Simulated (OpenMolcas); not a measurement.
# Mn²⁺ among point charges: CASSCF and CASPT2 levels and susceptibility

How does a field of 6 point charges split the states of Mn²⁺, and what χT follows?

Program: OpenMolcas 26.06. Level of theory: state-averaged CASSCF and CASPT2, spin-orbit coupling by RASSI with atomic mean-field integrals. These are calculated values, not measurements, unless marked.

## Step 1: Starting point

```
Species                           : Mn²⁺ (manganese, Z = 25, 23 electrons)
Basis                             : ANO-RCC-VDZP [5s4p2d1f], 34 functions
Scalar Hamiltonian                : DKH2, point nucleus
Inactive shells                   : 1s 2s 2p 3s 3p
Active space                      : 5 electrons in 5 orbitals (3d)
Some configurations of this space : 3d5
Orbitals                          : optimised for each spin and parity, averaged over all roots
```

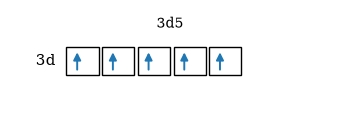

Outer shells as boxes.

The ion sits among 6 point charges of -2 e arranged as an octahedron (Oh), 1.89 Å from the ion.

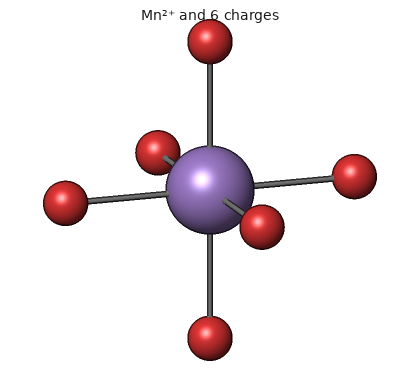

The ion and the point charges (red).

Each step is its own input file, run in one work folder so that later steps find the files of earlier ones. Labels, J, g values, rates, χT and fits are worked out afterwards by a script from the matrices that RASSI stores. The input lists half of the charges; inversion (Group=XYZ) makes the rest.

## Step 2: GATEWAY and SEWARD: basis and integrals

a.inp

```
&GATEWAY
Coord
1

Mn 0.0 0.0 0.0
Basis=ANO-RCC-VDZP
Group=XYZ
NoMove
AngMom=0.0 0.0 0.0
AMFI
XField
3 Angstrom 0
1.890000 0.000000 0.000000 -2.000000
0.000000 1.890000 0.000000 -2.000000
0.000000 0.000000 1.890000 -2.000000
&SEWARD
```

Started as:

```sh
> OMP_NUM_THREADS=1 MOLCAS_MEM=1689 MOLCAS_PROJECT=a pymolcas a.inp > a.log
```

The program printed:

```text
Basis set label: MN.ANO-RCC...5S4P2D1F.

      Electronic valence basis set:
      ------------------
      Associated Effective Charge  25.000000 au
      Associated Actual Charge     25.000000 au
      Nuclear Model: Point charge

      Shell  nPrim  nBasis  Cartesian Spherical Contaminant
         s      21       5        X
         p      15       4        X
         d      10       2                 X
         f       6       1                 X
                  Relativistic Douglas-Kroll-Hess integrals:
                    - DKH order of Hamiltonian: 2
                    - DKH order of Properties : 0
                  Atomic mean-field integrals
```

## Step 3: Reference wave functions, sextets of even parity, 1 root

a.inp

```
&RASSCF
FileOrb=start.orb
Symmetry=1
Spin=6
nActEl=5 0 0
Inactive=3 6
Ras2=5 0
CIRoot=1 1 1
SDav=1
CIMx=300
Iter=120 100
PrWF=0.3
OrbListing=Nothing
MaxOrb=0
>>> COPY $Project.JobIph JOB001
```

start.orb holds the contracted functions of the basis, ordered by shell, or the orbitals of the step before.

The program printed, shortened:

```text
[...]
      Number of active orbitals                  5
[...]
      Spin quantum number                      2.5
[...]
      Active orbitals                            5   0
[...]
      Number of CSFs                             1
      Number of root(s) required                 1
[...]
      Convergence after  9 iterations
[...]
      Natural orbitals and occupation numbers for root  1
      sym 1:   1.000000   1.000000   1.000000   1.000000   1.000000
::    RASSCF root number  1 Total energy:  -1163.33724703
```

## Step 4: CASSCF: quartets of even parity, 24 roots

a.inp

```
&RASSCF
FileOrb=start.orb
Symmetry=1
Spin=4
nActEl=5 0 0
Inactive=3 6
Ras2=5 0
CIRoot=24 24 1
SDav=24
CIMx=300
Iter=120 100
PrWF=0.3
OrbListing=Nothing
MaxOrb=0
>>> COPY $Project.JobIph JOB002
```

The program printed, shortened:

```text
[...]
      Number of active orbitals                  5
[...]
      Spin quantum number                      1.5
[...]
      Active orbitals                            5   0
[...]
      Number of CSFs                            24
      Number of root(s) required                24
[...]
      Convergence after  7 iterations
[...]
      Natural orbitals and occupation numbers for root  1
      sym 1:   1.855997   1.053768   0.933763   1.016161   0.140311
      Natural orbitals and occupation numbers for root  2
      sym 1:   1.010926   1.013421   0.102461   1.896681   0.976511
      Natural orbitals and occupation numbers for root  3
      sym 1:   1.068816   1.843742   0.920811   1.014339   0.152292
::    RASSCF root number  1 Total energy:  -1163.21792728
::    RASSCF root number  2 Total energy:  -1163.21792728
::    RASSCF root number  3 Total energy:  -1163.21792728
[...]
::    RASSCF root number 21 Total energy:  -1163.08763152
::    RASSCF root number 22 Total energy:  -1163.07936751
::    RASSCF root number 23 Total energy:  -1163.07936751
::    RASSCF root number 24 Total energy:  -1163.07936751
```

## Step 5: CASSCF: doublets of even parity, 75 roots

a.inp

```
&RASSCF
FileOrb=start.orb
Symmetry=1
Spin=2
nActEl=5 0 0
Inactive=3 6
Ras2=5 0
CIRoot=75 75 1
SDav=75
CIMx=300
Iter=120 100
PrWF=0.3
OrbListing=Nothing
MaxOrb=0
>>> COPY $Project.JobIph JOB003
```

The program printed, shortened:

```text
[...]
      Number of active orbitals                  5
[...]
      Spin quantum number                      0.5
[...]
      Active orbitals                            5   0
[...]
      Number of CSFs                            75
      Number of root(s) required                75
[...]
      Convergence after  7 iterations
[...]
      Natural orbitals and occupation numbers for root  1
      sym 1:   1.841585   1.851388   0.079519   1.056299   0.171209
      Natural orbitals and occupation numbers for root  2
      sym 1:   1.842397   1.055566   0.079590   1.851769   0.170678
      Natural orbitals and occupation numbers for root  3
      sym 1:   1.084996   1.822610   0.197977   1.822198   0.072219
::    RASSCF root number  1 Total energy:  -1163.17102505
::    RASSCF root number  2 Total energy:  -1163.17102505
::    RASSCF root number  3 Total energy:  -1163.17102505
[...]
::    RASSCF root number 27 Total energy:  -1163.09054292
::    RASSCF root number 28 Total energy:  -1163.08793613
::    RASSCF root number 29 Total energy:  -1163.08626036
::    RASSCF root number 30 Total energy:  -1163.08626036
```

## Step 6: RASSI: spin-orbit coupling between the states

a.inp

```
&RASSI
NrOfJobIphs=3 1 24 75
1
1 2 3 4 5 6 7 8 9 10 11 12 13 14 15 16 17 18 19 20 21 22 23 24
1 2 3 4 5 6 7 8 9 10 11 12 13 14 15 16 17 18 19 20 21 22 23 24 25 26 27
28 29 30 31 32 33 34 35 36 37 38 39 40 41 42 43 44 45 46 47 48 49 50 51
52 53 54 55 56 57 58 59 60 61 62 63 64 65 66 67 68 69 70 71 72 73 74 75
IphNames
JOB001
JOB002
JOB003
EJob
SpinOrbit
DIPRint=1.0
SOCoupling=1000.0
Subsets=2
Property=9
'ANGMOM' 1 'ANGMOM' 2 'ANGMOM' 3 'MLTPL  1' 1 'MLTPL  1' 2 'MLTPL  1' 3
'AMFI' 1 'AMFI' 2 'AMFI' 3
SOProperty=3
'ANGMOM' 1 'ANGMOM' 2 'ANGMOM' 3
```

The program printed, shortened:

```text
SPIN-FREE ENERGIES:
  (Shifted by EMIN (a.u.) =      -1163.3372470340)
 SF State       Relative EMIN(au)   Rel lowest level(eV)    D:o, cm**(-1)      L_eff
     1             0.0000000000        0.0000000000              0.0000         0.0
     2             0.1193197554        3.2468559504          26187.6593         3.3
     3             0.1193197554        3.2468559504          26187.6593         3.3
     4             0.1193197554        3.2468559504          26187.6593         3.3
     5             0.1362680831        3.7080434425          29907.3873         3.9
     6             0.1362680831        3.7080434425          29907.3873         3.9
     7             0.1362680831        3.7080434425          29907.3873         3.9
     8             0.1427067993        3.8832498367          31320.5222         4.0
     9             0.1427067993        3.8832498367          31320.5222         4.0
    10             0.1440170639        3.9189039520          31608.0920         4.0
[...]
Eigenvalues of complex Hamiltonian:
   -----------------------------------
  (Shifted by EMIN (a.u.) =      -1163.3372470340)
 SO State       Relative EMIN(au)   Rel lowest level(eV)    D:o, cm**(-1)     J-value
     1            -0.0000701334        0.0000000000              0.0000         2.0
     2            -0.0000701334        0.0000000000              0.0000         2.0
     3            -0.0000701301        0.0000000903              0.0007         1.4
     4            -0.0000701301        0.0000000903              0.0007         2.4
     5            -0.0000701301        0.0000000903              0.0007         2.2
     6            -0.0000701301        0.0000000903              0.0007         1.7
     7             0.1190432444        3.2412401312          26142.3647         3.1
     8             0.1190432444        3.2412401312          26142.3647         3.1
     9             0.1191072043        3.2429805677          26156.4023         3.2
    10             0.1191072043        3.2429805677          26156.4023         3.2
    11             0.1191072043        3.2429805677          26156.4023         3.1
[...]
```

These steps: 25 s of run time, 1 thread of Arm Neoverse V1, shared host.

Spin-free states, with their symmetry labels:

| state | degeneracy | E (cm-1) | free-ion L (%) |
| --- | --- | --- | --- |
| 6A1 | 1 | 0 | S (100) |
| 4T1 | 3 | 26188 | G (66) |
| 4T2 | 3 | 29907 | G (93) |
| 4E | 2 | 31321 | G (99) |
| 4A1 | 1 | 31608 | G (100) |
| 2T2 | 3 | 36482 | I (47) |
| 4T2 | 3 | 36846 | D (88) |
| 4E | 2 | 39522 | D (99) |
| 2A2 | 1 | 39946 | I (69) |
| 2T1 | 3 | 40818 | I (75) |
| 4T1 | 3 | 41135 | P (65) |
| 2T2 | 3 | 41440 | I (72) |
| 2E | 2 | 42751 | I (80) |
| 2A1 | 1 | 44828 | I (100) |
| 2T2 | 3 | 47260 | I (48) |
| 2E | 2 | 47387 | D (62) |
| 2T1 | 3 | 49160 | F (54) |
| 2T2 | 3 | 52446 | G (41) |
| 4T1 | 3 | 52447 | F (93) |
| 2T1 | 3 | 54145 | H (75) |
| 2A2 | 1 | 54717 | F (71) |
| 4A2 | 1 | 54784 | F (100) |
| 2E | 2 | 55085 | G (66) |
| 2A1 | 1 | 55461 | G (98) |

With spin-orbit coupling:

```csv
E (cm-1),Degeneracy,Label,2S+1,g
0.0,6,,6,
26142,2,Γ7,4,2.39 2.39 2.39
26156,4,Γ8,4,
26200,4,Γ8,4,
26234,2,Γ6,4,2.90 2.90 2.90
29785,2,Γ7,4,1.80 1.80 1.80
29858,4,Γ8,4,
29974,2,Γ6,4,3.71 3.71 3.71
29977,4,Γ8,4,
31315,2,Γ7,4,2.09 2.09 2.09
31320,4,Γ8,4,
31325,2,Γ6,4,1.84 1.84 1.84
31606,4,Γ8,4,
36168,2,Γ7,2,2.76 2.76 2.76
36601,4,Γ8,2,
36669,4,Γ8,4,
36692,2,Γ6,4,1.64 1.64 1.64
36979,4,Γ8,4,
37087,2,Γ7,4,3.81 3.81 3.81
39465,2,Γ7,4,1.97 1.97 1.97
39487,4,Γ8,4,
39515,2,Γ6,4,1.86 1.86 1.86
39990,2,Γ7,2,2.46 2.46 2.46
40732,4,Γ8,2,
```

The table of states holds 24 of 43 computed; the rest, higher up, is left out. Principal g values are given for doublets only; a zero marks a field direction without first-order Zeeman splitting.

Powder χT (cm³ K/mol): 4.39 at 2 K, 4.39 at 5 K, 4.39 at 10 K, 4.39 at 20 K, 4.39 at 50 K, 4.39 at 100 K, 4.39 at 150 K, 4.39 at 200 K, 4.39 at 250 K, 4.39 at 300 K.

A ligand-field fit to the states below 45000 cm-1 gives 10Dq = 7727 cm-1, B = 1077 cm-1 and C = 4101 cm-1 (C/B = 3.81), with a deviation of 314 cm-1.

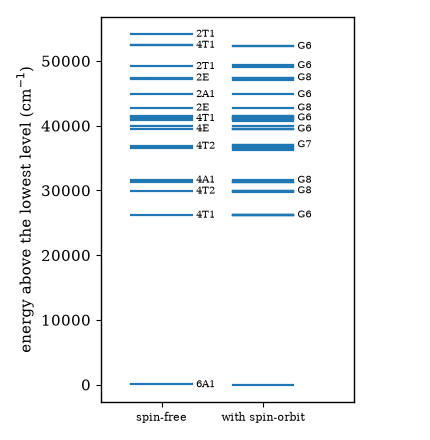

The states in the field without (left) and with (right) spin-orbit coupling.

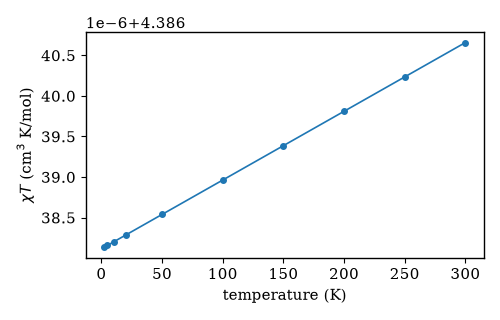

χT against temperature.

Orbitals of the lowest block (energies include the constant potential of the surroundings):

| shell | space | energy (hartree) | mean occupation | ⟨r²⟩ (bohr²) |
| --- | --- | --- | --- | --- |
| 1s | inactive | -239.7940 | 2.000 | 0.00495 |
| 2s | inactive | -26.8356 | 2.000 | 0.0910 |
| 2p | inactive | -22.1949 | 6.000 | 0.0745 |
| 3s | inactive | -1.1935 | 2.000 | 0.839 |
| 3p | inactive | 0.1920 | 6.000 | 0.970 |
| 3d | RAS2 |  | 5.000 | 1.67 |

## Step 7: CASPT2: IPEA 0.25, imaginary shift 0.1 (closed shells correlated: 3s 3p)

a.inp

```
>>> COPY JOB001 $Project.JobIph
&CASPT2
Multistate=1 1
Frozen=2 3
IPEA=0.25
Imaginary=0.1
MaxIter=60
WThr=0.0 0.3 0.05
PrWF=0.5
NoMix
>>> COPY JOB002 $Project.JobIph
&CASPT2
Multistate=24 1 2 3 4 5 6 7 8 9 10 11 12 13 14 15 16 17 18 19 20 21 22
23 24
NoMult
Frozen=2 3
IPEA=0.25
Imaginary=0.1
MaxIter=60
WThr=0.0 0.3 0.05
PrWF=0.5
NoMix
>>> COPY JOB003 $Project.JobIph
&CASPT2
Multistate=75 1 2 3 4 5 6 7 8 9 10 11 12 13 14 15 16 17 18 19 20 21 22
23 24 25 26 27 28 29 30 31 32 33 34 35 36 37 38 39 40 41 42 43 44 45 46
47 48 49 50 51 52 53 54 55 56 57 58 59 60 61 62 63 64 65 66 67 68 69 70
71 72 73 74 75
NoMult
Frozen=2 3
IPEA=0.25
Imaginary=0.1
MaxIter=60
WThr=0.0 0.3 0.05
PrWF=0.5
NoMix
```

The program printed, shortened:

```text
[...]
      Active orbitals                            5   0
[...]
      E2 (Variational):          -0.3117356730
      Total energy:           -1163.6489827069
[...]
::    CASPT2 Root  1     Total energy:  -1163.64898271
[...]
::    CASPT2 Root  1     Total energy:  -1163.54671776
[...]
::    CASPT2 Root 27     Total energy:  -1163.42920772
::    CASPT2 Root 28     Total energy:  -1163.41997951
::    CASPT2 Root 29     Total energy:  -1163.42546512
::    CASPT2 Root 30     Total energy:  -1163.42559488
```

This run: 7.3 s of run time, 1 thread of Arm Neoverse V1, shared host.

SS-CASPT2: lowest energy less the reference's lowest, -0.3117 hartree; reference weights 0.929 to 0.947.

Spin-free states, with their symmetry labels:

```csv
state,degeneracy,E (cm-1),free-ion L (%)
6A1,1,0,S (100)
4T1,3,22483,G (66)
4T2,3,25896,G (93)
4E,2,28147,G (99)
4A1,1,28775,G (100)
4T2,3,31166,D (88)
2T2,3,31549,I (47)
4E,2,34526,D (99)
2A2,1,34782,I (69)
2T1,3,36756,I (75)
2T2,3,36800,I (72)
2E,2,38252,I (80)
4T1,3,38342,P (65)
2E,2,40480,D (62)
2A1,1,41618,I (100)
2T2,3,41878,I (48)
2T1,3,42030,F (54)
2T2,3,45989,G (41)
4T1,3,46516,F (93)
2T1,3,48217,H (75)
4A2,1,48581,F (100)
2A1,1,48859,G (98)
2E,2,49042,G (66)
2A2,1,50260,F (71)
```

With spin-orbit coupling:

| E (cm-1) | Degeneracy | Label | 2S+1 | g |
| --- | --- | --- | --- | --- |
| 0 | 6 |  | 6 |  |
| 22440 | 2 | Γ7 | 4 | 2.39 2.39 2.39 |
| 22450 | 4 | Γ8 | 4 |  |
| 22490 | 4 | Γ8 | 4 |  |
| 22530 | 2 | Γ6 | 4 | 2.90 2.90 2.90 |
| 25770 | 2 | Γ7 | 4 | 1.79 1.79 1.79 |
| 25850 | 4 | Γ8 | 4 |  |
| 25960 | 2 | Γ6 | 4 | 3.66 3.66 3.66 |
| 25970 | 4 | Γ8 | 4 |  |
| 28140 | 2 | Γ7 | 4 | 2.08 2.08 2.08 |
| 28140 | 4 | Γ8 | 4 |  |
| 28150 | 2 | Γ6 | 4 | 1.87 1.87 1.87 |
| 28770 | 4 | Γ8 | 4 |  |
| 31000 | 4 | Γ8 | 4 |  |
| 31020 | 2 | Γ6 | 4 | 1.63 1.63 1.63 |
| 31220 | 2 | Γ7 | 2 | 2.00 2.00 2.00 |
| 31230 | 4 | Γ8 | 4 |  |
| 31430 | 2 | Γ7 | 4 | 3.04 3.04 3.04 |
| 31750 | 4 | Γ8 | 2 |  |
| 34500 | 2 | Γ7 | 4 | 2.00 2.00 2.00 |
| 34510 | 4 | Γ8 | 4 |  |
| 34530 | 2 | Γ6 | 4 | 1.89 1.89 1.89 |
| 34830 | 2 | Γ7 | 2 | 2.43 2.43 2.43 |
| 36610 | 4 | Γ8 | 2 |  |

Powder χT (cm³ K/mol): 4.39 at 2 K, 4.39 at 5 K, 4.39 at 10 K, 4.39 at 20 K, 4.39 at 50 K, 4.39 at 100 K, 4.39 at 150 K, 4.39 at 200 K, 4.39 at 250 K, 4.39 at 300 K.

A ligand-field fit to the states below 45000 cm-1 gives 10Dq = 7781 cm-1, B = 750 cm-1 and C = 3804 cm-1 (C/B = 5.07), with a deviation of 753 cm-1.

## Step 8: The methods side by side

A. CASSCF
B. SS-CASPT2, IPEA 0.25, imaginary shift 0.1 (closed shells correlated: 3s 3p)

```
method  ground state  first gap with spin-orbit (cm-1)  χT at 300 K
     A           6A1                           26142.4         4.39
     B           6A1                           22435.8         4.39
```

## Step 9: Outcome

```
                 quantity                                                                        value
                   method  SS-CASPT2, IPEA 0.25, imaginary shift 0.1 (closed shells correlated: 3s 3p)
   spin-free ground state                                              6A1, 1-fold in its orbital part
             lowest level                                                                       6-fold
               next level                                                                 22435.8 cm⁻¹
              χT at 300 K                                                               4.39 cm³ K/mol
effective moment at 300 K                                                                      5.92 μB
```

Cost by method:

```csv
method,time of its own steps,time with the reference
A. CASSCF,25 s,25 s
"B. SS-CASPT2, IPEA 0.25, imaginary shift 0.1, +3s 3p",7.3 s,32 s
```

Times are of one thread on a shared host.

What this shows: The spin-free ground state (6A1) comes to 100 % from free-ion S terms and keeps the highest spin of the shell. χT at 300 K is 4.39, against 4.39 cm³ K/mol for the spin alone, as a half-filled shell (L = 0) has no orbital moment. An active space of the d shell alone favours high spin; real ions in strong fields can be low spin. A ligand-field fit to the states below 45000 cm-1 gives 10Dq = 7781 cm-1, B = 750 cm-1 and C = 3804 cm-1 (C/B = 5.07), with a deviation of 753 cm-1. CASPT2 does not keep the components of a term degenerate, and the means are used. The field of point charges can differ much from that of real complexes. With metal d orbitals alone active, the gaps between spin states are rough; where two lie within a few thousand cm-1, their order is open. Point charges carry no covalency, so the field is a model and not that of real ligands.
